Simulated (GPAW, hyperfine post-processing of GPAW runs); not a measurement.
# Reading the 17O spectrum of Li2MnO3

Calculated values: DFT, revPBE+U, plane-wave PAW, GPAW setups, collinear spin, scalar-relativistic (GPAW), contact and point-dipole shifts scaled to 330 K with Θ = 0 K (a pure Curie law); spin-only moments, above the ordering temperature.

```xyz
12
Lattice="2.8924 0.0000 0.0000 1.4288 4.8908 0.0000 1.4298 1.4500 7.4479" Properties=species:S:1:pos:R:3 pbc="T T T"
Mn    1.4370    2.6470    1.3249
Mn    4.3140    3.6938    6.1230
O     2.8671    4.8658    6.8468
O     2.8835    3.8660    1.7636
O     4.3146    4.5128    4.4847
O     2.8838    1.4751    0.6012
O     1.4363    1.8281    2.9632
O     2.8675    2.4749    5.6843
Li    2.8755    3.1704    3.7240
Li    1.4462    0.0000    0.0000
Li    4.3103    5.3635    2.6368
Li    1.4407    0.9774    4.8111
```

17O MAS at 9.4 T (54.3 MHz), 40 kHz, 330 K; contact and dipolar shift alone, no orbital or quadrupolar part; lines under 1.5 % of the strongest are left out. NMR lines, with heights relative to the strongest:

| position (ppm) | intensity |
| --- | --- |
| 857.2 | 4.1 |
| 1594.1 | 23 |
| 1760.7 | 1.7 |
| 2331.1 | 36 |
| 2497.7 | 5.2 |
| 3068.0 | 17 |
| 3234.6 | 17 |
| 3805.0 | 5.1 |
| 3971.6 | 13 |
| 4541.9 | 18 |
| 4708.5 | 26 |
| 5278.9 | 9.0 |
| 5445.5 | 42 |
| 6015.8 | 4.8 |
| 6182.4 | 11 |
| 6826.9 | 8.4 |
| 6919.4 | 1.6 |
| 7563.8 | 100 |
| 8300.8 | 7.8 |

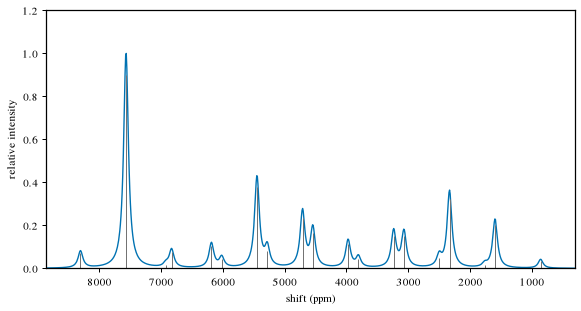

The NMR spectrum, broadened with Lorentzians of width 92 ppm; bars mark the lines.

Q: Find the isotropic shifts among the lines and assign them to the O sites.

Sidebands are spaced by 737 ppm (the spinning rate over the resonance of 54.3 MHz). An isotropic line need not be the tallest: it is the area-weighted centre of its own family of sidebands, and the one that stays put when the rate is changed. Isotropic shifts: 7564 ppm for atom 3 and the 1 atom equivalent to it (bonded to 3 Mn at 2.00 to 2.07 Å), reduced anisotropy 713 ppm; 4709 ppm for atom 4 and the 1 atom equivalent to it (bonded to 2 Mn at 1.94 Å), reduced anisotropy -2487 ppm; 3068 ppm for atom 5 and the 1 atom equivalent to it (bonded to 1 Mn at 1.83 Å), reduced anisotropy 3262 ppm. The families' total areas stand as 1:1:1; where areas are equal the match rests on the calculation.

Measured cost: 85 s on 4 MPI ranks of Arm Neoverse V2, shared host (GPAW, SCF, revPBE+U, spin-polarised, Li2MnO3, 12 atoms, k-mesh 7×4×3, cutoff 500 eV).

[Logs are printed without paths, hosts, clocks, repeated set-up lines and the standing remarks that a program may print on its own settings, such as how far it seeks lower states.]

[Hosts, paths, dates, database ids (printed as entryN), source tags and the programs' standing remarks are cut or masked in the printed files.]
